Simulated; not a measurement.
# Ag: substituted relatives, part 4 of 4

Aim: put other elements on the sites of Ag (Ag → Li; Ag → K), relax each crystal within the symmetry of the start, and see how size, gap and stability follow.

DFT PBE, scalar-relativistic, plane waves, PAW. The steps go on from the part before.

### 10 Full relaxation (K)

File input.yaml:

```yaml
crystal:
  lattice:
    - [4.7356155154, 0.0, 0.0]
    - [-2.3678077577, 4.1011633389, 0.0]
    - [0.0, 0.0, 15.0808372575]
  atoms:
    - { symbol: K, position: [0.0, 0.0, 0.0] }
    - { symbol: K, position: [0.0, 0.0, 0.5] }
    - { symbol: K, position: [0.3333333333, 0.6666666667, 0.25] }
    - { symbol: K, position: [0.6666666667, 0.3333333333, 0.75] }
basis:
  ecutwfc: 420
kpoints:
  mp_grid: { grid: [12, 12, 4] }
hamiltonian:
  xc: pbe
scf:
  occupations: { method: gaussian, width: 0.1 }
output:
  forces: true
  stress: true
  eigenvalues: true
relax:
  adjacent_minimum: "off"
  f_tol: 0.01
  max_steps: 60
  cell: { stress_tol: 0.1 }
```

Started as:

```console
> dft run input.yaml --threads 1 --pin off --max-ram 2560MiB --backend cpu --events-out ev --progress --plain --runs-dir out
```

What it wrote:

```text
Warning: RAYON_NUM_THREADS=1 ignored (pool sized by the plan → 1); use --threads N
Engine: dft, x86_64-unknown-linux-gnu
Pseudopotentials: kind: paw
Pseudopotential: K, paw, valence charge 9, recommended cutoff 420 eV (normal), K.paw
Functional definition: PBE
  parameter kappa = 0.804
  parameter beta = 0.06672455060314922
  exchange = pbe_x(kappa = kappa, mu = beta*pi^2/3)
  correlation = pbe_c(beta = beta)
Crystal: 4 atoms, lattice volume = 292.893 Å³
Basis set: ecut = 420 eV, 5709 PW (Γ), exchange–correlation on 64×64×216 points (8 copies of the dense FFT grid, shifted against one another)
Bands: 22, of which v1, the nominal top of the filled ones, is band 18 counted from 1 (17 counted from 0)
Symmetry: 24 space group operations
Space group: P63/mmc (ITA 194), of the structure as read, at distance tolerance 6.6e-5 Å
k-points: 57 of 576
Non-local potential: K, projectors of the file, l = 0: 3, l = 1: 2, l = 2: 2
PAW form: soft (Blöchl's): semilocal exchange-correlation on the pseudo side does not see the compensation charge
PAW one-centre angular grid: K, 110 points (default); XC on 64 Gauss nodes
Initial density: superposition of atomic densities (neutral atoms: chi_scale 0, normalization atom), corrected by the library's trained network
Initial wavefunctions: pseudopotential atomic-orbital guess
Functional: x = pbe(κ = 0.804, μ = 0.2195149727645171), c = pbe(β = 0.06672455060314922)
SCF iter   1: F=—  HF=-6151.145928 eV  |F-HF|=—  |Δ(HF+E_count)|=         —  Δρ=3.54e-4  dr2=5.04e-4  ethr=1.77e-3  ⟨swp⟩=6.4  Hψ=6455  notcnv=0
preconditioner: auto → Kerker (q_TF=auto, 1.924 Å⁻¹)  [metal: Δε(μ)=0.025 eV  Ē_g=1.888 eV  σ=0.100 eV  W_gap=0.14  n_scr=38 (ndim 8)  ℏωp=4.3 eV  f_vac=0.000  D(μ)=2.56/eV (n_scr^D=6)]
SCF iter   2: F=—  HF=-6151.146174 eV  |F-HF|=—  |Δ(HF+E_count)|=   2.45e-4  Δρ=2.03e-4  dr2=2.01e-4  ethr=1.40e-6  ⟨swp⟩=2.4  Hψ=2747  notcnv=0
SCF iter   3: F=—  HF=-6151.146372 eV  |F-HF|=—  |Δ(HF+E_count)|=   1.98e-4  Δρ=5.84e-5  dr2=2.22e-5  ethr=5.58e-7  ⟨swp⟩=2.0  Hψ=2055  notcnv=0
SCF iter   4: F=—  HF=-6151.146536 eV  |F-HF|=—  |Δ(HF+E_count)|=   1.64e-4  Δρ=1.90e-5  dr2=2.68e-6  ethr=6.18e-8  ⟨swp⟩=1.8  Hψ=1369  notcnv=0
SCF iter   5: F=—  HF=-6151.146537 eV  |F-HF|=—  |Δ(HF+E_count)|=   1.33e-6  Δρ=7.92e-6  dr2=4.72e-7  ethr=7.45e-9  ⟨swp⟩=2.6  Hψ=1976  notcnv=0
SCF iter   6: F=-6151.146537 eV  HF=-6151.146537 eV  |F-HF|=1.16e-9  |Δ(HF+E_count)|=   1.48e-7  Δρ=3.27e-6  dr2=8.91e-8  ethr=2.78e-10  ⟨swp⟩=6.5  Hψ=4919  notcnv=0
SCF 1 converged in 6 iterations: F = -6151.146537 eV  dr2 = 8.91e-8
relax step   1: F+E_penalty+E_count = -6151.14653750 eV  Δ(F+E_penalty+E_count) = +0.000e0 eV  max|allowed force component| = 1.156e-18 eV/Å  Δτ_max = 0.0000 Å  P = +0.037 GPa  Ω = 292.893 Å³  (6 SCF iters, dr2 threshold 1.00e-7 eV, accepted)
Crystal: 4 atoms, lattice volume = 293.281 Å³
Initial density: handed on by an earlier stage of this run
Initial wavefunctions: those handed on with the density
iter 1 solved again at ethr=4.61e-8 eV; its pass at ethr=3.10e-3 eV (dr2=1.66e-5 eV) is discarded
SCF iter   1: F=—  HF=-6151.146803 eV  |F-HF|=—  |Δ(HF+E_count)|=         —  Δρ=5.39e-6  dr2=1.86e-7  ethr=4.61e-8  ⟨swp⟩=2.4  Hψ=7146  notcnv=0
preconditioner: auto → Kerker (q_TF=auto, 1.923 Å⁻¹)  [metal: Δε(μ)=0.020 eV  Ē_g=1.887 eV  σ=0.100 eV  W_gap=0.11  n_scr=38 (ndim 8)  ℏωp=4.3 eV  f_vac=0.000  D(μ)=2.57/eV (n_scr^D=6)]
SCF iter   2: F=—  HF=-6151.146816 eV  |F-HF|=—  |Δ(HF+E_count)|=   1.24e-5  Δρ=3.63e-6  dr2=1.01e-7  ethr=5.18e-10  ⟨swp⟩=1.6  Hψ=1821  notcnv=0
SCF iter   3: F=-6151.146816 eV  HF=-6151.146816 eV  |F-HF|=9.75e-10  |Δ(HF+E_count)|=   3.03e-8  Δρ=1.34e-6  dr2=1.20e-8  ethr=7.18e-11  ⟨swp⟩=3.0  Hψ=4707  notcnv=0
SCF 2 converged in 3 iterations: F = -6151.146816 eV  dr2 = 1.20e-8
relax step   2: F+E_penalty+E_count = -6151.14681576 eV  Δ(F+E_penalty+E_count) = -2.783e-4 eV  max|allowed force component| = 3.180e-18 eV/Å  Δτ_max = 0.0000 Å  P = +0.032 GPa  Ω = 293.281 Å³  energy of the carried Pulay correction = -8.579e-7 eV  (3 SCF iters, dr2 threshold 2.59e-8 eV, accepted)
Crystal: 4 atoms, lattice volume = 296.242 Å³
Basis set: ecut = 420 eV, 5733 PW (Γ), exchange–correlation on 64×64×216 points (8 copies of the dense FFT grid, shifted against one another)
iter 1 solved again at ethr=4.81e-8 eV; its pass at ethr=3.10e-3 eV (dr2=1.73e-5 eV) is discarded
SCF iter   1: F=—  HF=-6151.147781 eV  |F-HF|=—  |Δ(HF+E_count)|=         —  Δρ=4.12e-5  dr2=1.20e-5  ethr=4.81e-8  ⟨swp⟩=3.8  Hψ=8764  notcnv=0
preconditioner: auto → Kerker (q_TF=auto, 1.920 Å⁻¹)  [metal: Δε(μ)=0.037 eV  Ē_g=1.874 eV  σ=0.100 eV  W_gap=0.21  n_scr=38 (ndim 8)  ℏωp=4.3 eV  f_vac=0.000  D(μ)=2.62/eV (n_scr^D=6)]
SCF iter   2: F=—  HF=-6151.147785 eV  |F-HF|=—  |Δ(HF+E_count)|=   3.91e-6  Δρ=2.88e-5  dr2=6.69e-6  ethr=3.34e-8  ⟨swp⟩=1.0  Hψ=1254  notcnv=0
SCF iter   3: F=—  HF=-6151.147794 eV  |F-HF|=—  |Δ(HF+E_count)|=   8.91e-6  Δρ=8.45e-6  dr2=5.55e-7  ethr=1.86e-8  ⟨swp⟩=2.7  Hψ=1997  notcnv=0
SCF iter   4: F=—  HF=-6151.147939 eV  |F-HF|=—  |Δ(HF+E_count)|=   1.45e-4  Δρ=2.94e-6  dr2=3.89e-8  ethr=1.54e-9  ⟨swp⟩=2.7  Hψ=1975  notcnv=0
SCF iter   5: F=—  HF=-6151.147939 eV  |F-HF|=—  |Δ(HF+E_count)|=   1.74e-8  Δρ=6.39e-7  dr2=2.50e-9  ethr=1.08e-10  ⟨swp⟩=1.9  Hψ=1433  notcnv=0
SCF iter   6: F=-6151.147939 eV  HF=-6151.147939 eV  |F-HF|=1.33e-10  |Δ(HF+E_count)|=   1.55e-9  Δρ=1.60e-7  dr2=1.55e-10  ethr=1.00e-12  ⟨swp⟩=2.7  Hψ=4761  notcnv=0
SCF 3 converged in 6 iterations: F = -6151.147939 eV  dr2 = 1.55e-10
relax step   3: F+E_penalty+E_count = -6151.14793919 eV  Δ(F+E_penalty+E_count) = -1.123e-3 eV  max|allowed force component| = 8.674e-19 eV/Å  Δτ_max = 0.0000 Å  P = -0.005 GPa  Ω = 296.242 Å³  energy of the carried Pulay correction = -7.377e-6 eV  (6 SCF iters, accepted)
Initial wavefunctions: pseudopotential atomic-orbital guess (no wavefunctions were taken with the density)
iter 1 solved again at ethr=1.20e-8 eV; its pass at ethr=3.10e-3 eV (dr2=4.32e-6 eV) is discarded
SCF iter   1: F=—  HF=-6151.147789 eV  |F-HF|=—  |Δ(HF+E_count)|=         —  Δρ=4.12e-6  dr2=3.54e-9  ethr=1.20e-8  ⟨swp⟩=4.4  Hψ=10845  notcnv=0
SCF iter   2: F=—  HF=-6151.147947 eV  |F-HF|=—  |Δ(HF+E_count)|=   1.57e-4  Δρ=2.06e-6  dr2=9.04e-10  ethr=9.84e-12  ⟨swp⟩=2.3  Hψ=2324  notcnv=0
SCF iter   3: F=-6151.147947 eV  HF=-6151.147947 eV  |F-HF|=1.24e-10  |Δ(HF+E_count)|=   1.72e-7  Δρ=1.36e-7  dr2=5.36e-11  ethr=1.00e-12  ⟨swp⟩=4.4  Hψ=5506  notcnv=0
SCF 4 converged in 3 iterations: F = -6151.147947 eV  dr2 = 5.36e-11
relax step   4: F+E_penalty+E_count = -6151.14794675 eV  Δ(F+E_penalty+E_count) = -7.567e-6 eV  max|allowed force component| = 5.782e-19 eV/Å  Δτ_max = 0.0000 Å  P = -0.005 GPa  Ω = 296.242 Å³  stress off target by 8.59e-3 GPa  SCF on the basis re-selected at this cell (its energy is not comparable with the rows above)  (3 SCF iters)
basis re-selected at this cell: Δ(F+E_penalty+E_count) = -7.567e-6 eV, ΔP = -0.000 GPa vs the last step (what re-selecting the basis moved, of the pressure what is left beyond the Pulay correction that the steps carried, after the strain that the cell walked since its last selection, with what the two solves' SCF thresholds leave and, on support functions, any second-order correction that the steps lacked; it is no measure of the basis error at this ecutwfc). This SCF's stress stands 8.59e-3 GPa from its target on what of the cell is left free (relax.cell.stress_tol is 1.00e-1 GPa) and its largest allowed force component is 5.78e-19 eV/Å (relax.f_tol is 1.00e-2 eV/Å): within both
SCF converged after 3 iterations
Free energy (F): -6151.147947 eV
Harris-Foulkes:  -6151.147947 eV  (|F-HF|=1.24e-10)
Internal energy: -6151.134825 eV  (E = F + TS)
E sigma→0 (E₀):  -6151.141386 eV
Entropy (-TS):   -0.013122 eV (-3.280 meV/atom)
Fermi energy:    1.733535 eV
--- Per-component energies (eV) ---
  E_band       = -572.437700
  E_kinetic    = 1008.805477
  E_local      = -3024.577574  (includes V_loc(G=0)·N_el)
  E_nonlocal   = 51.740634
  E_hartree    = 1079.680135
  E_xc         = -535.051607
  E_vxc        = -652.184316  (∫ρ·V_xc dr)
  E_paw        = -3127.389403  (= ΣΔE_a)
  E_vpaw       = -115.582158  (= ΣTr[D̂ρ^β])
  E_aug_tail   = -0.000013  (compensation charges beyond the density's cutoff)
  E_ewald      = -1604.342474
  E_smearing   = -0.013122  (= −TS)
  E_closure    = 0.000000  (closes the sum)
  Σ components = -6151.147947   (vs F -6151.147947, Δ=0.00e0)
--- Forces (eV/Å), atoms counted from 1 ---
  atom   1  K      0.00000000    -0.00000000    -0.00000000
  atom   2  K      0.00000000    -0.00000000     0.00000000
  atom   3  K     -0.00000000     0.00000000     0.00000000
  atom   4  K     -0.00000000    -0.00000000    -0.00000000
  max |Σ_I F_I| component: 1.16e-18 eV/Å
--- Stress (GPa, compression-positive) ---
       -0.008595      -0.000000       0.000000
       -0.000000      -0.008595       0.000000
        0.000000       0.000000       0.001237
  P = ⅓ Tr σ = -0.0053 GPa (-0.053 kbar)
--- Band table (eV; the first three rows and the last of 57) ---
  k-point 0: bands = ["-30.3951", "-30.3934", "-30.3930", "-30.3913", "-13.9130", "-13.8806", "-13.8797", "-13.8565", "-13.8565", "-13.8518", "-13.8518", "-13.8517", "-13.8517", "-13.8470", "-13.8470", "-13.8467", "-0.4148", "0.3034", "0.3039", "2.0807", "2.3063", "4.5011"]
  k-point 1: bands = ["-30.3949", "-30.3940", "-30.3924", "-30.3915", "-13.9105", "-13.8928", "-13.8674", "-13.8561", "-13.8561", "-13.8536", "-13.8536", "-13.8499", "-13.8499", "-13.8493", "-13.8474", "-13.8474", "-0.3685", "-0.0049", "0.6872", "1.6354", "2.7788", "3.9417"]
  k-point 2: bands = ["-30.3945", "-30.3945", "-30.3919", "-30.3919", "-13.9034", "-13.9034", "-13.8565", "-13.8565", "-13.8551", "-13.8551", "-13.8551", "-13.8551", "-13.8484", "-13.8484", "-13.8484", "-13.8484", "-0.2307", "-0.2307", "1.1358", "1.1358", "3.3597", "3.3597"]
  k-point 56: bands = ["-30.3909", "-30.3909", "-30.3904", "-30.3904", "-13.8968", "-13.8968", "-13.8937", "-13.8937", "-13.8851", "-13.8851", "-13.8827", "-13.8827", "-13.8638", "-13.8638", "-13.8636", "-13.8636", "2.6144", "2.6144", "2.7077", "2.7077", "2.7194", "2.7194"]
--- Relaxed structure (3 steps of the walk, 3 accepted, 1 SCFs on fresh bases) ---
  F+E_penalty+E_count = -6151.14794675 eV   max|allowed force component| = 5.782e-19 eV/Å   (the final SCF, on the basis selected at the relaxed cell)
  cell:  # Å, volume = 296.2418 Å³
    - [4.7273552390684515, 0.0, -1.159039422798373e-18]
    - [-2.3636776195342257, 4.0940097297467375, 5.795197113991875e-19]
    - [-3.6910270382784344e-18, 3.6445874447448165e-33, 15.306617473767657]
  atoms:
    - { symbol: K, position: [-2.8361060724200576e-35, -6.567143110493602e-35, 7.482837706694194e-38] }
    - { symbol: K, position: [-4.81482486096809e-35, -6.762812178962682e-35, 0.5000000000000001] }
    - { symbol: K, position: [0.3333333333333333, 0.6666666666666667, 0.25000000000000006] }
    - { symbol: K, position: [0.6666666666666666, 0.3333333333333333, 0.7500000000000001] }
```

Run time: 68 s. Hardware: 1 thread of AMD EPYC 7R43 (Zen 3), shared host; peak memory 0.68 GiB.

The steps of the relaxation:

| step | energy from step 1 (eV/cell) | largest force component (eV/Å) | pressure (GPa) | volume (Å³) |
| --- | --- | --- | --- | --- |
| 1 | 0.0000 | 0.0000 | 0.04 | 292.89 |
| 2 | -0.0003 | 0.0000 | 0.03 | 293.28 |
| 3 | -0.0014 | 0.0000 | -0.01 | 296.24 |
| 4 | -0.0014 | 0.0000 | -0.01 | 296.24 |

Step 1 is the start. Step 4 repeats the geometry before it on a plane-wave basis chosen anew for that cell, so its energy need not be comparable with the rows above.

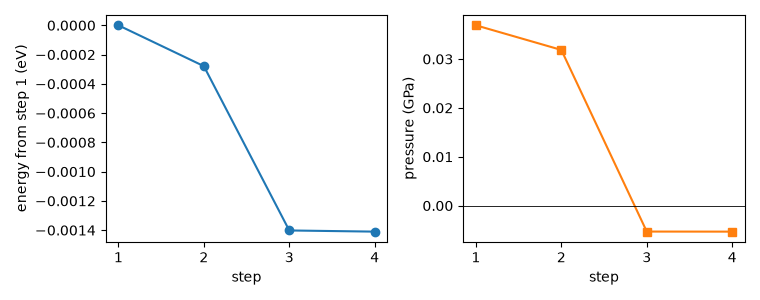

Energy and pressure along the relaxation.

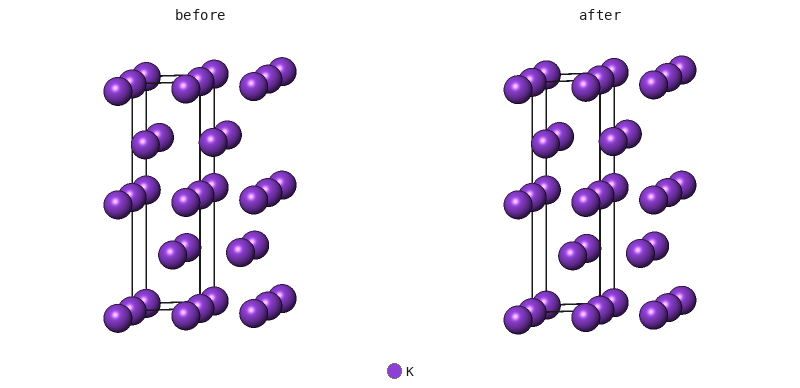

The structure before (left) and after (right) the relaxation, drawn at the same scale.

|  | before | after | change |
| --- | --- | --- | --- |
| a (Å) | 4.736 | 4.727 | -0.2 % |
| b (Å) | 4.736 | 4.727 | -0.2 % |
| c (Å) | 15.081 | 15.307 | +1.5 % |
| volume (Å³/atom) | 73.22 | 74.06 | +1.1 % |
| shortest distance (Å) | 4.657 | 4.700 | +0.9 % |
| space group (0.01 Å) | P6_3/mmc | P6_3/mmc | same |

The run keeps the 24 symmetry operations of the start, so it could not have lowered the symmetry.

### 11 Side by side

```
   swap  formula  volume (Å³/atom)  a (Å)  b (Å)   c (Å)  gap (eV)     space group
   none       Ag             17.86  2.934  2.934   9.583     metal  P6_3/mmc (194)
Ag → Li       Li             20.22  3.053  3.053  10.021     metal  P6_3/mmc (194)
 Ag → K        K             74.06  4.727  4.727  15.307     metal  P6_3/mmc (194)
```

Lengths are those of the computed cell.

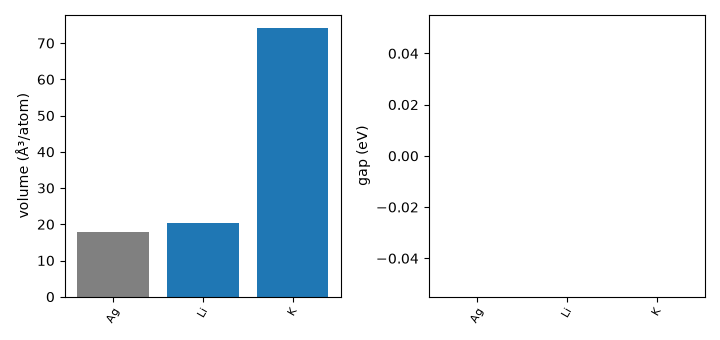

Volume, gap of each crystal; the start is grey.

### 12 What came out

The summary covers parts 1 to 4.

```
                                            quantity                                                    value
                                        Ag → Li (Li)                          20.22 Å³/atom, gap none (metal)
                                          Ag → K (K)                          74.06 Å³/atom, gap none (metal)
step 6, run with dispersion d3bjatm (against step 5)  -162.6 meV/atom; the pressure goes from 0.0 to -1.2 GPa
```

**Reading.** The volume per atom runs from +13.2 % (Li) to +314.6 % (K) against the relaxed parent. All of them are metals at this level.
